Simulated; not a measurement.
# Na vacancy in Na₂WO₄: how the atoms around it move

A Na vacancy in Na₂WO₄, a crystal with space group Fd3̄m: charge state +1, in a supercell of 55 atoms. The atoms were relaxed with PBEsol.

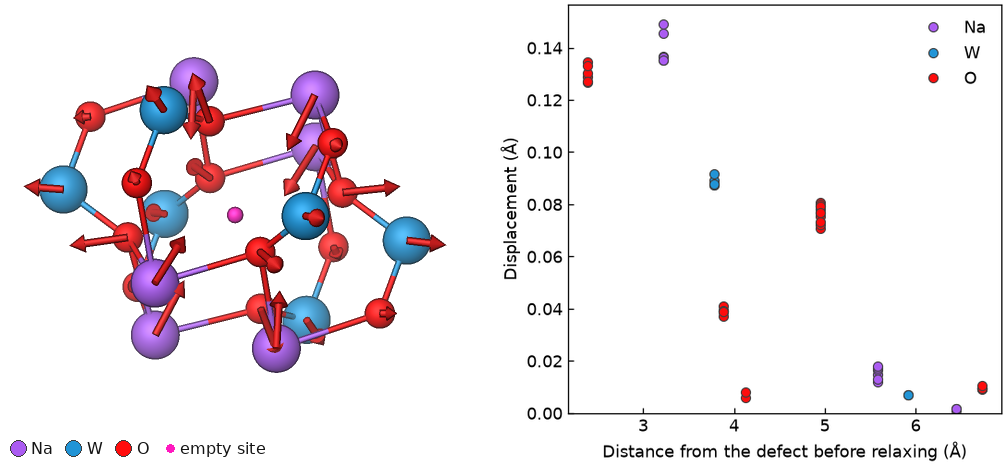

Left: the surroundings of the defect before relaxing, with arrows 10 times as long as the displacements. Right: how far each atom moves.

The nearest neighbours of the empty site are six O. Their distance from it grows from 2.39 to 2.52 Å on average. The largest displacement is 0.15 Å; beyond 4.6 Å, half the shortest distance between a defect and its periodic image, no atom moves by more than 0.09 Å.

Measured cost: 91 s on 4 threads of Arm Neoverse V1, shared host (relaxation of atoms, PBEsol, Na15W8O32, 55 atoms, charge +1, k-mesh 1×1×1, cutoff 420 eV).
